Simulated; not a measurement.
# H_O in SiO₂ by HSE06 and PBE0

H on an O site (H_O) in SiO₂ (P3₂21), in a supercell of 72 atoms, run with HSE06 and with PBE0, both on HSE06 geometries. Chemical potentials are those of the pure elements in each functional. For O that is the O-rich limit. Other conditions shift all charge states alike, by an amount that depends on the compounds of H too. Each panel has its own valence edge at zero. The table lists the levels that lie inside the gap in both.

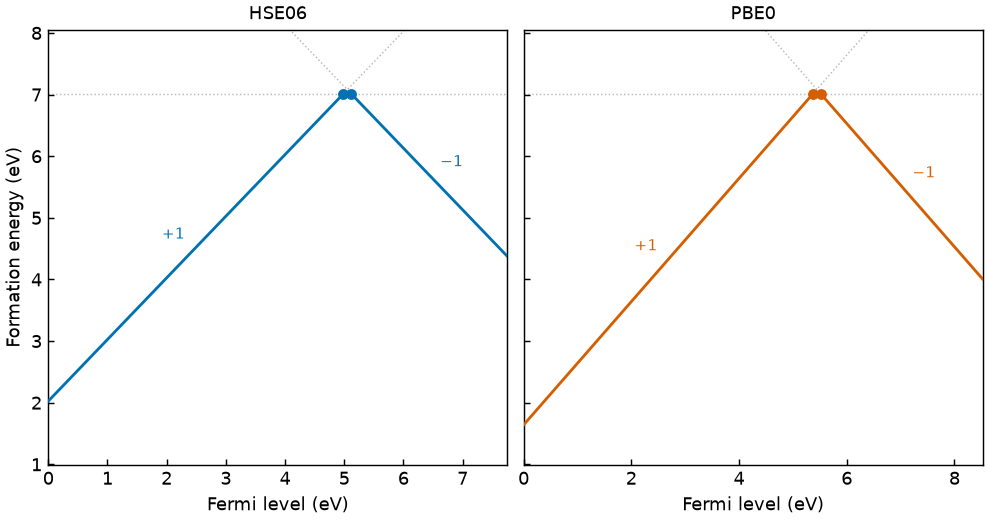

```
level above the valence edge (eV)  HSE06  PBE0
                          ε(+1/0)   4.98  5.38
                          ε(0/−1)   5.12  5.51
                              gap   7.75  8.52
```

The gap opens from 7.75 eV in HSE06 to 8.52 eV in PBE0. Through the gap the lowest state goes +1 → 0 → −1 in both. Of the levels inside both gaps, counted from each one's valence edge, ε(+1/0) moves the most, up by 0.39 eV. Charge states from +2 to −1 were run. Charges whose carriers would sit in a band of the host aren't drawn. Dotted lines continue the other charge states.

Unless a measurement is named, the values are calculated.

Wall times in the study that this comes from, which may hold more runs than are used here, all on 4 threads of Arm Neoverse V2, shared host:

| run | level | formula | atoms | charge | k-mesh | cutoff | runs | wall time |
| --- | --- | --- | --- | --- | --- | --- | --- | --- |
| relaxation of atoms, from a saved state | HSE06 | Si24HO47 | 72 | -1 to +1 | 1×1×1 | 420 eV | 2 | 10 to 12 min each |
| relaxation of atoms, from a saved state | HSE06, spin-polarised | Si24HO47 | 72 | 0 to +2 | 1×1×1 | 420 eV | 2 | 19 to 50 min each |
| relaxation of atoms | HSE06 | SiO2 | 18 | 0 | 2×2×1 | 420 eV | 1 | 29 s |
| SCF, from a saved state | HSE06 | Si24HO47 | 72 | -1 to +1 | 1×1×1 | 420 eV | 2 | 80 to 82 s each |
| SCF and fields at the nuclei, from a saved state | HSE06, spin-polarised | Si24HO47 | 72 | 0 to +2 | 1×1×1 | 420 eV | 2 | 2.7 to 3.2 min each |
| SCF and bands | HSE06 | SiO2 | 18 | 0 | 2×2×1 | 420 eV | 1 | 14 min |
| place-levels (post-processing) | HSE06 | Si24HO47 | 72 | 0 | – | – | 1 | 0.23 s |
| SCF, from a saved state | PBE0 | Si24HO47 | 72 | -1 to +1 | 1×1×1 | 420 eV | 2 | 83 s each |
| SCF, from a saved state | PBE0, spin-polarised | Si24HO47 | 72 | 0 to +2 | 1×1×1 | 420 eV | 2 | 3.1 to 3.5 min each |
| SCF and bands | PBE0 | SiO2 | 18 | 0 | 2×2×1 | 420 eV | 1 | 16 min |
| place-levels (post-processing) | PBE0 | Si24HO47 | 72 | 0 | – | – | 1 | 0.24 s |

Each time is that of one step. Some steps read the files of earlier runs, which need not all be listed here.
